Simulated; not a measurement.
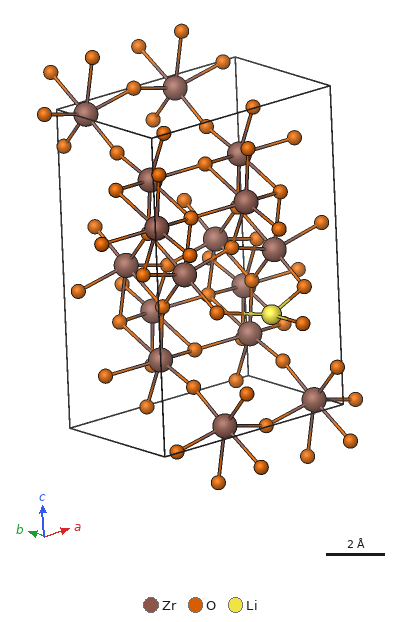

Figure 1. The input geometry (ball-and-stick view of the cell of the calculation, seen slightly off an axis; bonded neighbours outside the cell are drawn too). An atom can appear more than once, as a periodic image.

## Geometry relaxation, with input and output: LiZr$_{16}$O$_{32}$ (part 1 of 6)

- system: LiZr$_{16}$O$_{32}$ (defect cell, 49 atoms in the cell)
- method: DFT PBE, scalar-relativistic, plane waves, PAW, spin-polarised

The structure derives from a Materials Project entry.

## Input
```yaml
crystal:
  lattice:
    - [1.0e-06, -7.971116, 1.0e-06]
    - [-4.558642, -1.992779, -6.744352]
    - [8.711377, -1.992779, -6.744352]
  atoms:
    - { symbol: Zr, position: [0.052937, 0.793103, 0.995148] }
    - { symbol: Zr, position: [0.302937, 0.293103, 0.495148] }
    - { symbol: Zr, position: [0.552937, 0.793103, 0.995148] }
    - { symbol: Zr, position: [0.8039282914, 0.2917669431, 0.4917147104] }
    - { symbol: Zr, position: [0.196988, 0.413259, 0.798789] }
    - { symbol: Zr, position: [0.4399486939, 0.911932911, 0.3028842063] }
    - { symbol: Zr, position: [0.696988, 0.413259, 0.798789] }
    - { symbol: Zr, position: [0.9499207471, 0.9121202988, 0.298692751] }
    - { symbol: Zr, position: [0.053012, 0.086741, 0.701211] }
    - { symbol: Zr, position: [0.303012, 0.586741, 0.201211] }
    - { symbol: Zr, position: [0.553012, 0.086741, 0.701211] }
    - { symbol: Zr, position: [0.803012, 0.586741, 0.201211] }
    - { symbol: Zr, position: [0.197063, 0.706897, 0.504852] }
    - { symbol: Zr, position: [0.447063, 0.206897, 0.004852] }
    - { symbol: Zr, position: [0.697063, 0.706897, 0.504852] }
    - { symbol: Zr, position: [0.947063, 0.206897, 0.004852] }
    - { symbol: O, position: [0.219528, 0.501948, 0.619941] }
    - { symbol: O, position: [0.469528, 0.001948, 0.119941] }
    - { symbol: O, position: [0.719528, 0.501948, 0.619941] }
    - { symbol: O, position: [0.9767165246, 0.0021274588, 0.1201823921] }
    - { symbol: O, position: [0.052313, 0.251296, 0.539452] }
    - { symbol: O, position: [0.302313, 0.751296, 0.039452] }
    - { symbol: O, position: [0.5505180086, 0.2549662878, 0.5434757819] }
    - { symbol: O, position: [0.802313, 0.751296, 0.039452] }
    - { symbol: O, position: [0.126137, 0.617897, 0.877556] }
    - { symbol: O, position: [0.3809831088, 0.1132050049, 0.3791197073], spin: 0.5 }
    - { symbol: O, position: [0.626137, 0.617897, 0.877556] }
    - { symbol: O, position: [0.8725152354, 0.1187070469, 0.3797953785], spin: 0.5 }
    - { symbol: O, position: [0.036492, 0.666777, 0.187255] }
    - { symbol: O, position: [0.536492, 0.666777, 0.187255] }
    - { symbol: O, position: [0.286492, 0.166777, 0.687255] }
    - { symbol: O, position: [0.786492, 0.166777, 0.687255] }
    - { symbol: O, position: [0.213508, 0.833223, 0.312745] }
    - { symbol: O, position: [0.7085889069, 0.8343288073, 0.3163746222], spin: 0.5 }
    - { symbol: O, position: [0.463508, 0.333223, 0.812745] }
    - { symbol: O, position: [0.963508, 0.333223, 0.812745] }
    - { symbol: O, position: [0.123863, 0.882103, 0.622444] }
    - { symbol: O, position: [0.373863, 0.382103, 0.122444] }
    - { symbol: O, position: [0.623863, 0.882103, 0.622444] }
    - { symbol: O, position: [0.873863, 0.382103, 0.122444] }
    - { symbol: O, position: [0.197687, 0.248704, 0.960548] }
    - { symbol: O, position: [0.447687, 0.748704, 0.460548] }
    - { symbol: O, position: [0.697687, 0.248704, 0.960548] }
    - { symbol: O, position: [0.947687, 0.748704, 0.460548] }
    - { symbol: O, position: [0.030472, 0.998052, 0.880059] }
    - { symbol: O, position: [0.280472, 0.498052, 0.380059] }
    - { symbol: O, position: [0.530472, 0.998052, 0.880059] }
    - { symbol: O, position: [0.780472, 0.498052, 0.380059] }
    - { symbol: Li, position: [0.6664956597, 0.081616075, 0.3291437284], spin: 0.5 }
magnetization:
  spin_polarized: true
basis:
  ecutwfc: 420
  fft_grid_basis: typed
kpoints:
  mp_grid: { grid: [2, 2, 1] }
hamiltonian:
  xc: pbe
  pseudopotentials: { kind: paw }
scf:
  occupations: { method: gaussian, width: 0.05 }
output:
  forces: true
  stress: false
  eigenvalues: false
  bader: false
  write_density: false
  volumetric_format: npy
  populations: true
relax:
  adjacent_minimum: "off"
  max_steps: 30
  f_tol: 0.05
```

Run on 4 threads of Arm Neoverse N1, 98 GiB of memory available, shared host.

Command:
```bash
dft run input.yaml --threads 4 --pin off --max-ram 10240MiB --backend cpu --events-out ev --progress --plain --runs-dir out
```

## What the program printed
```
settings of this run that can trade accuracy for cost: output.eigenvalues: false. Do not mix this run's numbers with those of runs without the same settings; the input reference describes each key
Engine: dft, aarch64-unknown-linux-gnu
Pseudopotentials: kind: paw
Pseudopotential: Zr, paw, valence charge 12, recommended cutoff 420 eV (normal), Zr.paw
Pseudopotential: O, paw, valence charge 6, recommended cutoff 420 eV (normal), O.paw
Pseudopotential: Li, paw, valence charge 3, recommended cutoff 420 eV (normal), Li.paw
Functional definition: PBE
  parameter kappa = 0.804
  parameter beta = 0.06672455060314922
  exchange = pbe_x(kappa = kappa, mu = beta*pi^2/3)
  correlation = pbe_c(beta = beta)
Crystal: 49 atoms, lattice volume = 713.396 Å³
Basis set: ecut = 420 eV, 13895 PW (Γ), exchange–correlation on 108×120×150 points (8 copies of the dense FFT grid, shifted against one another)
Bands: 244, of which v1, the nominal top of the filled ones, is band 194 counted from 1 (193 counted from 0)
Symmetry: 1 space group operations
Space group: P1 (ITA 1), of the structure as read, at distance tolerance 8.9e-5 Å
Magnetic group: BNS 1.1 (UNI 1), of the structure as read, at distance tolerance 8.9e-5 Å
k-points: 4
Non-local potential: Zr, projectors of the file, l = 0: 3, l = 1: 2, l = 2: 2, l = 3: 2
Non-local potential: O, projectors of the file, l = 0: 2, l = 1: 2, l = 2: 1
Non-local potential: Li, projectors of the file, l = 0: 3, l = 1: 2, l = 2: 1
PAW form: soft (Blöchl's): semilocal exchange-correlation on the pseudo side does not see the compensation charge
PAW one-centre angular grid: Zr, 590 points (default); XC on 64 Gauss nodes
PAW one-centre angular grid: O, 110 points (default); XC on 64 Gauss nodes
PAW one-centre angular grid: Li, 110 points (default); XC on 64 Gauss nodes
Initial density: superposition of atomic densities (chi_scale 0.1, normalization cell, long waves kept (reshape's long-wave potential 0.19 eV rms))
Starting moments: Σ|m| = 2 μB on 4 of 49 sites
Initial wavefunctions: pseudopotential atomic-orbital guess
Functional: x = pbe(κ = 0.804, μ = 0.2195149727645171), c = pbe(β = 0.06672455060314922)
SCF iter   1: F=—  HF=-85384.145800 eV  |F-HF|=—  |Δ(HF+E_count)|=         —  Δρ=2.95e-2 (↑2.95e-2 ↓2.82e-2)  dr2=2.84e1  dr2_m=4.23e-1  M=0.124 μB ∫|m|=0.459 μB  β_m=0.30  ethr=3.10e-3  ⟨swp⟩=5.0  Hψ=7292  notcnv=0  defer=81
Mixer restart at iter 1: flushing history
preconditioner: auto → Resta (q_TF=auto, 2.464 Å⁻¹)  ε∞=5.0  [insulator: Δε(μ)=0.074 eV  Ē_g=11.099 eV  σ=0.050 eV  W_gap=0.68  n_scr=172 (ndim 8)  ℏωp=22.3 eV  f_vac=0.038  D(μ)=5.89/eV (n_scr^D=20)  ε∞_Penn≈5.0]
spin=Collinear: Resta preconditioning applied to the charge; magnetization (m = ρ↑ − ρ↓) channel mixes plain (no charge-response kernel on spin).
SCF iter   2: F=—  HF=-85382.094487 eV  |F-HF|=—  |Δ(HF+E_count)|=    2.05e0  Δρ=2.08e-2 (↑1.96e-2 ↓2.08e-2)  dr2=1.35e1  dr2_m=2.57e-1  M=0.096 μB ∫|m|=0.340 μB  β_m=0.56  ethr=3.10e-3  ⟨swp⟩=3.0  Hψ=3134  notcnv=0  defer=348
SCF iter   3: F=—  HF=-85385.215246 eV  |F-HF|=—  |Δ(HF+E_count)|=    3.12e0  Δρ=7.51e-3 (↑7.51e-3 ↓7.23e-3)  dr2=2.40e0  dr2_m=2.50e-2  M=0.120 μB ∫|m|=0.203 μB  β_m=0.62  ethr=3.10e-3  ⟨swp⟩=2.0  Hψ=2929  notcnv=0  defer=348
SCF iter   4: F=—  HF=-85385.020986 eV  |F-HF|=—  |Δ(HF+E_count)|=   1.94e-1  Δρ=3.55e-3 (↑3.55e-3 ↓3.47e-3)  dr2=3.06e-1  dr2_m=3.83e-4  M=0.122 μB ∫|m|=0.168 μB  β_m=0.75  ethr=6.20e-4  ⟨swp⟩=2.9  Hψ=3296  notcnv=0  defer=314
SCF iter   5: F=—  HF=-85385.217993 eV  |F-HF|=—  |Δ(HF+E_count)|=   1.97e-1  Δρ=1.73e-3 (↑1.73e-3 ↓1.72e-3)  dr2=1.10e-1  dr2_m=1.12e-4  M=0.152 μB ∫|m|=0.189 μB  β_m=0.74  ethr=7.90e-5  ⟨swp⟩=2.0  Hψ=3070  notcnv=0  defer=314
SCF iter   6: F=—  HF=-85385.247548 eV  |F-HF|=—  |Δ(HF+E_count)|=         —  Δρ=7.41e-4 (↑7.41e-4 ↓7.22e-4)  dr2=1.95e-2  dr2_m=1.36e-4  M=0.190 μB ∫|m|=0.223 μB  β_m=0.74  ethr=2.85e-5  ⟨swp⟩=2.0  Hψ=2873  notcnv=0  defer=314
SCF iter   7: F=—  HF=-85385.262654 eV  |F-HF|=—  |Δ(HF+E_count)|=   1.51e-2  Δρ=4.14e-4 (↑4.13e-4 ↓4.14e-4)  dr2=5.73e-3  dr2_m=8.73e-5  M=0.218 μB ∫|m|=0.251 μB  β_m=0.80  ethr=5.04e-6  ⟨swp⟩=2.0  Hψ=2793  notcnv=0  defer=314
SCF iter   8: F=—  HF=-85385.268479 eV  |F-HF|=—  |Δ(HF+E_count)|=   5.83e-3  Δρ=3.56e-4 (↑3.56e-4 ↓3.41e-4)  dr2=3.53e-3  dr2_m=8.17e-5  M=0.246 μB ∫|m|=0.278 μB  β_m=0.77  ethr=1.48e-6  ⟨swp⟩=2.0  Hψ=2925  notcnv=0  defer=314
SCF iter   9: F=—  HF=-85385.271578 eV  |F-HF|=—  |Δ(HF+E_count)|=   3.10e-3  Δρ=1.28e-4 (↑1.28e-4 ↓1.27e-4)  dr2=2.61e-4  dr2_m=5.89e-5  M=0.289 μB ∫|m|=0.326 μB  β_m=0.88  ethr=9.12e-7  ⟨swp⟩=2.1  Hψ=2796  notcnv=0  defer=314
SCF iter  10: F=—  HF=-85385.272002 eV  |F-HF|=—  |Δ(HF+E_count)|=   4.23e-4  Δρ=1.13e-4 (↑8.68e-5 ↓1.13e-4)  dr2=1.25e-4  dr2_m=3.78e-5  M=0.313 μB ∫|m|=0.355 μB  β_m=0.94  ethr=6.75e-8  ⟨swp⟩=2.1  Hψ=3433  notcnv=0  defer=314
SCF iter  11: F=—  HF=-85385.272224 eV  |F-HF|=—  |Δ(HF+E_count)|=   2.22e-4  Δρ=9.79e-5 (↑9.79e-5 ↓7.91e-5)  dr2=1.40e-4  dr2_m=2.57e-5  M=0.355 μB ∫|m|=0.403 μB  β_m=0.95  ethr=3.23e-8  ⟨swp⟩=2.2  Hψ=3497  notcnv=0  defer=314
SCF iter  12: F=—  HF=-85385.272309 eV  |F-HF|=—  |Δ(HF+E_count)|=   8.50e-5  Δρ=6.02e-5 (↑6.02e-5 ↓5.95e-5)  dr2=4.22e-5  dr2_m=1.31e-5  M=0.383 μB ∫|m|=0.438 μB  β_m=0.97  ethr=3.23e-8  ⟨swp⟩=2.0  Hψ=3435  notcnv=0  defer=314
SCF iter  13: F=—  HF=-85385.272383 eV  |F-HF|=—  |Δ(HF+E_count)|=   7.36e-5  Δρ=5.03e-5 (↑4.37e-5 ↓5.03e-5)  dr2=3.44e-5  dr2_m=5.88e-6  M=0.415 μB ∫|m|=0.476 μB  β_m=0.98  ethr=1.09e-8  ⟨swp⟩=2.5  Hψ=3605  notcnv=0  defer=314
SCF iter  14: F=—  HF=-85385.272417 eV  |F-HF|=—  |Δ(HF+E_count)|=   3.41e-5  Δρ=2.80e-5 (↑2.80e-5 ↓1.97e-5)  dr2=6.96e-6  dr2_m=2.29e-6  M=0.438 μB ∫|m|=0.502 μB  β_m=0.99  ethr=8.88e-9  ⟨swp⟩=2.2  Hψ=3508  notcnv=0  defer=314
SCF iter  15: F=—  HF=-85385.272430 eV  |F-HF|=—  |Δ(HF+E_count)|=   1.30e-5  Δρ=1.52e-5 (↑1.52e-5 ↓1.07e-5)  dr2=2.56e-6  dr2_m=6.18e-7  M=0.449 μB ∫|m|=0.514 μB  β_m=1.00  ethr=1.80e-9  ⟨swp⟩=1.0  Hψ=5495  notcnv=0
SCF iter  16: F=-85385.272431 eV  HF=-85385.272432 eV  |F-HF|=9.92e-7  |Δ(HF+E_count)|=   2.72e-6  Δρ=9.89e-6 (↑9.89e-6 ↓8.93e-6)  dr2=1.56e-6  dr2_m=2.25e-7  M=0.453 μB ∫|m|=0.519 μB  ethr=6.62e-10  ⟨swp⟩=2.9  Hψ=4179  notcnv=0
SCF 1 converged in 16 iterations: F = -85385.272431 eV  dr2 = 1.56e-6
  greatest PAW one-centre occupation: 1.000 electrons in one spin orbital (limit 2), on the Li atom at site 48 (counted from 0), in its partial waves of l = 0
relax step   1: F+E_penalty+E_count = -85385.27243146 eV  Δ(F+E_penalty+E_count) = +0.000e0 eV  max|allowed force component| = 2.766e0 eV/Å  Δτ_max = 0.0000 Å  (16 SCF iters, dr2 threshold 6.25e-5 eV, accepted)
Initial density: handed on by an earlier stage of this run
Starting moments: Σ|m| = 2 μB on 4 of 49 sites; this step starts from the density that it was given
Initial wavefunctions: those handed on with the density
iter 1 solved again at ethr=1.21e-4 eV; its pass at ethr=3.10e-3 eV (dr2=4.67e-1 eV) is discarded
```

Time and hardware: the run behind this (49 atoms in its input) took 15 min of wall time on 4 threads of Arm Neoverse N1. The machine was shared, and the program was a development build.
